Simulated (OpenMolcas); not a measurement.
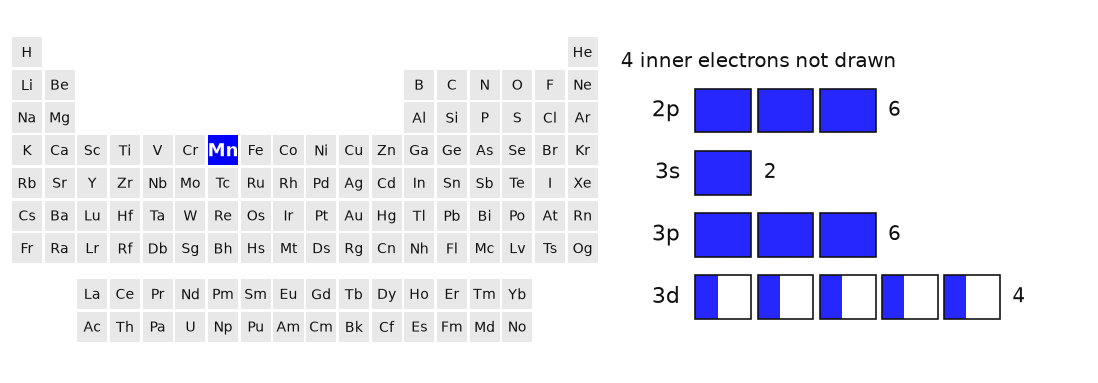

Left, the place of manganese in the periodic table; right, the outer shells of the leading configuration of the lowest level: a box for each of the 2l + 1 orbitals, shaded by the share of the shell that is filled, with the electron count at the right.

## Multiconfigurational calculation: Mn³⁺ (part 1 of 2)

System: Mn³⁺, among 4 point charges of −2 e at 1.55 Å, tetrahedron (Td), whose field is part of the energies.
Method: state-averaged CASSCF, active space 4 electrons in the shell 3d, basis ANO-RCC-VDZP, DKH2 scalar Hamiltonian, spin-orbit coupling by RASSI with atomic mean-field integrals (OpenMolcas).

The input:
```
&GATEWAY
Coord
1

Mn 0.0 0.0 0.0
Basis=ANO-RCC-VDZP
Group=NoSym
NoMove
AngMom=0.0 0.0 0.0
AMFI
XField
4 Angstrom 0
0.894893 0.894893 0.894893 -2.000000
0.894893 -0.894893 -0.894893 -2.000000
-0.894893 0.894893 -0.894893 -2.000000
-0.894893 -0.894893 0.894893 -2.000000
&SEWARD
&RASSCF
FileOrb=start.orb
Symmetry=1
Spin=5
nActEl=4 0 0
Inactive=9
Ras2=5
CIRoot=5 5 1
SDav=5
CIMx=300
Iter=120 100
PrWF=0.3
OrbListing=Nothing
MaxOrb=0
>>> COPY $Project.JobIph JOB001
&RASSCF
FileOrb=start.orb
Symmetry=1
Spin=3
nActEl=4 0 0
Inactive=9
Ras2=5
CIRoot=45 45 1
SDav=45
CIMx=300
Iter=120 100
PrWF=0.3
OrbListing=Nothing
MaxOrb=0
>>> COPY $Project.JobIph JOB002
&RASSCF
FileOrb=start.orb
Symmetry=1
Spin=1
nActEl=4 0 0
Inactive=9
Ras2=5
CIRoot=50 50 1
SDav=50
CIMx=300
Iter=120 100
PrWF=0.3
OrbListing=Nothing
MaxOrb=0
>>> COPY $Project.JobIph JOB003
&RASSI
NrOfJobIphs=3 5 45 50
1 2 3 4 5
1 2 3 4 5 6 7 8 9 10 11 12 13 14 15 16 17 18 19 20 21 22 23 24 25 26 27
28 29 30 31 32 33 34 35 36 37 38 39 40 41 42 43 44 45
1 2 3 4 5 6 7 8 9 10 11 12 13 14 15 16 17 18 19 20 21 22 23 24 25 26 27
28 29 30 31 32 33 34 35 36 37 38 39 40 41 42 43 44 45 46 47 48 49 50
IphNames
JOB001
JOB002
JOB003
EJob
SpinOrbit
DIPRint=1.0
SOCoupling=1000.0
Subsets=2
Property=9
'ANGMOM' 1 'ANGMOM' 2 'ANGMOM' 3 'MLTPL  1' 1 'MLTPL  1' 2 'MLTPL  1' 3
'AMFI' 1 'AMFI' 2 'AMFI' 3
SOProperty=3
'ANGMOM' 1 'ANGMOM' 2 'ANGMOM' 3
```

The file start.orb holds starting orbitals from an earlier step. A driver script formed the levels outside the program, from RASSI's spin-orbit matrix and the active-space energies, averaged over the components of each term or state.

Run as:
```bash
OMP_NUM_THREADS=1 MOLCAS_MEM=1689 MOLCAS_PROJECT=a pymolcas a.inp > a.log  # once for each step of the input, in one work folder
```

The program's output (extracts):
```
--- SEWARD ---
Basis set label: MN.ANO-RCC...5S4P2D1F.

      Electronic valence basis set:
      ------------------
      Associated Effective Charge  25.000000 au
      Associated Actual Charge     25.000000 au
      Nuclear Model: Point charge

      Shell  nPrim  nBasis  Cartesian Spherical Contaminant
         s      21       5        X
         p      15       4        X
         d      10       2                 X
         f       6       1                 X
                  Relativistic Douglas-Kroll-Hess integrals:
                    - DKH order of Hamiltonian: 2
                    - DKH order of Properties : 0
                  Atomic mean-field integrals
--- RASSCF ---
Wave function specifications:
      -----------------------------

      Number of closed shell electrons          18
      Number of electrons in active shells       4
      Max number of holes in RAS1 space          0
      Max nr of electrons in RAS3 space          0
      Number of inactive orbitals                9
      Number of active orbitals                  5
      Number of secondary orbitals              20
      Spin quantum number                      2.0
      State symmetry                             1
Orbital specifications:
      -----------------------

      Symmetry species                           1
                                                 a
      Frozen orbitals                            0
      Inactive orbitals                          9
      Active orbitals                            5
      RAS1 orbitals                              0
      RAS2 orbitals                              5
      RAS3 orbitals                              0
      Secondary orbitals                        20
      Deleted orbitals                           0
      Number of basis functions                 34
      Number of CSFs                             5
      Number of root(s) required                 5
      Iter CI   SX   CI       RASSCF       Energy    max ROT     max BLB   max BLB  Level Ln srch  Step   QN
          iter iter root      energy       change     param      element    value   shift minimum  type update
 Nr of preliminary CI iterations:   1
      Total energies have been shifted. Add                -1000.00 au
        1   1    7    0  -163.45023617    0.00E+00  -1.49E-01*   8  21 1 -3.36E-01*  0.26   0.00    SX    NO
        2   1    8    0  -163.60979677   -1.60E-01*  4.42E-02    9  22 1  1.79E-01*  0.49   0.00    SX    NO
        3   1    7    0  -163.62509264   -1.53E-02*  1.48E-02    8  21 1 -4.04E-02*  0.41   0.00    SX    NO
        4   1    7    0  -163.62653049   -1.44E-03*  5.38E-03    9  22 1  1.68E-02*  0.43   0.00    SX    NO
        5   1    6    0  -163.62671219   -1.82E-04* -1.44E-03    8  21 1 -5.93E-03*  0.42   0.78    QN   YES
        6   1    6    0  -163.62673734   -2.52E-05* -4.93E-04    9  22 1 -4.47E-04*  0.42   1.12    QN   YES
        7   1    5    0  -163.62673854   -1.20E-06* -1.46E-04    9  10 1  1.26E-04*  0.42   1.22    QN   YES
        8   1    5    0  -163.62673861   -6.93E-08*  1.13E-05   11  24 1 -1.48E-05   0.42   1.06    QN   YES
        9   1    4    0  -163.62673861   -8.98E-10  -1.95E-06    9  23 1 -3.46E-06   0.42   1.20    QN   YES
      Convergence after  9 iterations
       10   1    4    0  -163.62673861   -4.80E-11  -1.95E-06    7  24 1 -5.27E-07   0.42   1.20    QN   YES
      Natural orbitals and occupation numbers for root  1
      sym 1:  -0.000000   1.000000   1.000000   1.000000   1.000000
      Natural orbitals and occupation numbers for root  2
      sym 1:   1.000000   0.000000   1.000000   1.000000   1.000000
      Natural orbitals and occupation numbers for root  3
      sym 1:   1.000000   1.000000   1.000000   0.000000   1.000000
::    RASSCF root number  1 Total energy:  -1163.63413536
::    RASSCF root number  2 Total energy:  -1163.63413536
::    RASSCF root number  3 Total energy:  -1163.63413536
::    RASSCF root number  4 Total energy:  -1163.61564349
::    RASSCF root number  5 Total energy:  -1163.61564349
--- RASSCF ---
Wave function specifications:
      -----------------------------

      Number of closed shell electrons          18
      Number of electrons in active shells       4
      Max number of holes in RAS1 space          0
      Max nr of electrons in RAS3 space          0
      Number of inactive orbitals                9
      Number of active orbitals                  5
      Number of secondary orbitals              20
      Spin quantum number                      1.0
      State symmetry                             1
Orbital specifications:
      -----------------------

      Symmetry species                           1
                                                 a
      Frozen orbitals                            0
      Inactive orbitals                          9
      Active orbitals                            5
      RAS1 orbitals                              0
      RAS2 orbitals                              5
      RAS3 orbitals                              0
      Secondary orbitals                        20
      Deleted orbitals                           0
      Number of basis functions                 34
      Number of CSFs                            45
      Number of root(s) required                45
      Iter CI   SX   CI       RASSCF       Energy    max ROT     max BLB   max BLB  Level Ln srch  Step   QN
          iter iter root      energy       change     param      element    value   shift minimum  type update
 Nr of preliminary CI iterations:   1
      Total energies have been shifted. Add                -1000.00 au
        1   1    7    0  -163.46704344    0.00E+00   1.57E-02   12  25 1 -1.83E-02*  0.42   0.00    SX    NO
        2   1    7    0  -163.46856821   -1.52E-03*  2.09E-03    9  20 1 -2.08E-02*  0.40   0.00    SX    NO
        3   1    6    0  -163.46872831   -1.60E-04* -1.74E-03    9  20 1  2.10E-03*  0.40   0.00    SX    NO
        4   1    6    0  -163.46874797   -1.97E-05*  4.76E-04    9  20 1 -2.44E-03*  0.40   0.00    SX    NO
        5   1    6    0  -163.46875057   -2.60E-06* -2.20E-04    9  20 1  4.48E-04*  0.40   0.82    QN   YES
        6   1    5    0  -163.46875097   -4.00E-07*  9.51E-05   10  19 1  3.83E-05   0.40   1.21    QN   YES
        7   1    4    0  -163.46875100   -2.29E-08*  1.07E-05   12  25 1  8.93E-06   0.40   1.08    QN   YES
        8   1    3    0  -163.46875100   -4.04E-10   2.31E-06   12  25 1  2.36E-06   0.40   1.16    QN   YES
      Convergence after  8 iterations
        9   1    3    0  -163.46875100   -1.43E-11   2.31E-06    9  20 1  4.62E-07   0.40   1.16    QN   YES
      Natural orbitals and occupation numbers for root  1
      sym 1:   0.897009   0.154463   1.826905   0.161150   0.960472
      Natural orbitals and occupation numbers for root  2
      sym 1:   0.149117   0.300346   1.133462   0.757857   1.659218
      Natural orbitals and occupation numbers for root  3
      sym 1:   0.149217   0.754500   1.137186   0.303428   1.655668
::    RASSCF root number  1 Total energy:  -1163.54060472
::    RASSCF root number  2 Total energy:  -1163.54060472
::    RASSCF root number  3 Total energy:  -1163.54060472
::    RASSCF root number  4 Total energy:  -1163.53251976
::    RASSCF root number  5 Total energy:  -1163.53251976
::    RASSCF root number  6 Total energy:  -1163.53251976
::    RASSCF root number  7 Total energy:  -1163.52524593
::    RASSCF root number  8 Total energy:  -1163.52524593
::    RASSCF root number  9 Total energy:  -1163.52524593
::    RASSCF root number 10 Total energy:  -1163.51808765
::    RASSCF root number 11 Total energy:  -1163.51808765
::    RASSCF root number 12 Total energy:  -1163.51207517
::    RASSCF root number 13 Total energy:  -1163.51207517
::    RASSCF root number 14 Total energy:  -1163.51207517
::    RASSCF root number 15 Total energy:  -1163.51181457
::    RASSCF root number 16 Total energy:  -1163.51181457
::    RASSCF root number 17 Total energy:  -1163.51181457
::    RASSCF root number 18 Total energy:  -1163.50147994
::    RASSCF root number 19 Total energy:  -1163.50147994
::    RASSCF root number 20 Total energy:  -1163.50147994
::    RASSCF root number 21 Total energy:  -1163.49957946
::    RASSCF root number 22 Total energy:  -1163.49957946
::    RASSCF root number 23 Total energy:  -1163.49957946
::    RASSCF root number 24 Total energy:  -1163.49924247
::    RASSCF root number 25 Total energy:  -1163.49464961
::    RASSCF root number 26 Total energy:  -1163.49464961
::    RASSCF root number 27 Total energy:  -1163.48384306
::    RASSCF root number 28 Total energy:  -1163.48176865
::    RASSCF root number 29 Total energy:  -1163.48176865
::    RASSCF root number 30 Total energy:  -1163.48176865
--- RASSCF ---
Wave function specifications:
      -----------------------------

      Number of closed shell electrons          18
      Number of electrons in active shells       4
      Max number of holes in RAS1 space          0
      Max nr of electrons in RAS3 space          0
      Number of inactive orbitals                9
      Number of active orbitals                  5
      Number of secondary orbitals              20
      Spin quantum number                      0.0
      State symmetry                             1
Orbital specifications:
      -----------------------

      Symmetry species                           1
                                                 a
      Frozen orbitals                            0
      Inactive orbitals                          9
      Active orbitals                            5
      RAS1 orbitals                              0
      RAS2 orbitals                              5
      RAS3 orbitals                              0
      Secondary orbitals                        20
      Deleted orbitals                           0
      Number of basis functions                 34
      Number of CSFs                            50
      Number of root(s) required                50
      Iter CI   SX   CI       RASSCF       Energy    max ROT     max BLB   max BLB  Level Ln srch  Step   QN
          iter iter root      energy       change     param      element    value   shift minimum  type update
 Nr of preliminary CI iterations:   1
      Total energies have been shifted. Add                -1000.00 au
        1   1    6    0  -163.39061907    0.00E+00  -7.38E-03   12  25 1 -8.53E-03*  0.40   0.00    SX    NO
        2   1    7    0  -163.39100534   -3.86E-04*  1.17E-03    7  22 1 -1.07E-02*  0.39   0.00    SX    NO
        3   1    6    0  -163.39104869   -4.33E-05* -1.02E-03    7  22 1  1.30E-03*  0.39   0.00    SX    NO
        4   1    6    0  -163.39105444   -5.75E-06* -2.69E-04    7  22 1 -1.35E-03*  0.39   0.00    SX    NO
        5   1    6    0  -163.39105527   -8.26E-07* -1.33E-04    7  22 1  2.84E-04*  0.39   0.80    QN   YES
        6   1    5    0  -163.39105540   -1.38E-07*  6.21E-05   11  18 1  2.55E-05   0.39   1.20    QN   YES
        7   1    4    0  -163.39105541   -8.44E-09   8.70E-06    7  22 1 -6.35E-06   0.39   1.10    QN   YES
      Convergence after  7 iterations
        8   1    4    0  -163.39105541   -1.92E-10   8.70E-06   12  25 1  1.20E-06   0.39   1.10    QN   YES
      Natural orbitals and occupation numbers for root  1
      sym 1:   0.083252   0.083252   1.875122   0.083252   1.875122
      Natural orbitals and occupation numbers for root  2
      sym 1:   0.996612   0.057109   1.884759   0.059739   1.001780
      Natural orbitals and occupation numbers for root  3
      sym 1:   0.095300   0.057254   1.851545   0.960863   1.035038
::    RASSCF root number  1 Total energy:  -1163.50647743
::    RASSCF root number  2 Total energy:  -1163.49312926
::    RASSCF root number  3 Total energy:  -1163.49312926
::    RASSCF root number  4 Total energy:  -1163.49312926
::    RASSCF root number  5 Total energy:  -1163.48046682
::    RASSCF root number  6 Total energy:  -1163.48046682
::    RASSCF root number  7 Total energy:  -1163.48046682
::    RASSCF root number  8 Total energy:  -1163.47307772
::    RASSCF root number  9 Total energy:  -1163.47307772
::    RASSCF root number 10 Total energy:  -1163.46896097
::    RASSCF root number 11 Total energy:  -1163.46458759
::    RASSCF root number 12 Total energy:  -1163.46458759
::    RASSCF root number 13 Total energy:  -1163.46458759
::    RASSCF root number 14 Total energy:  -1163.46452657
::    RASSCF root number 15 Total energy:  -1163.46215835
::    RASSCF root number 16 Total energy:  -1163.46215835
::    RASSCF root number 17 Total energy:  -1163.46215835
::    RASSCF root number 18 Total energy:  -1163.45301696
::    RASSCF root number 19 Total energy:  -1163.45301696
::    RASSCF root number 20 Total energy:  -1163.44640620
::    RASSCF root number 21 Total energy:  -1163.44640620
::    RASSCF root number 22 Total energy:  -1163.44640620
::    RASSCF root number 23 Total energy:  -1163.43123990
::    RASSCF root number 24 Total energy:  -1163.43123990
::    RASSCF root number 25 Total energy:  -1163.43123990
::    RASSCF root number 26 Total energy:  -1163.42809237
::    RASSCF root number 27 Total energy:  -1163.41299716
::    RASSCF root number 28 Total energy:  -1163.41299716
::    RASSCF root number 29 Total energy:  -1163.39629783
::    RASSCF root number 30 Total energy:  -1163.39053972
```

(Continued in part 2.) Outcome of the run: converged.

Run time: the OpenMolcas run behind this took 25 s of wall time on one thread of Arm Neoverse V1. The host was shared with other jobs, which can slow a run.
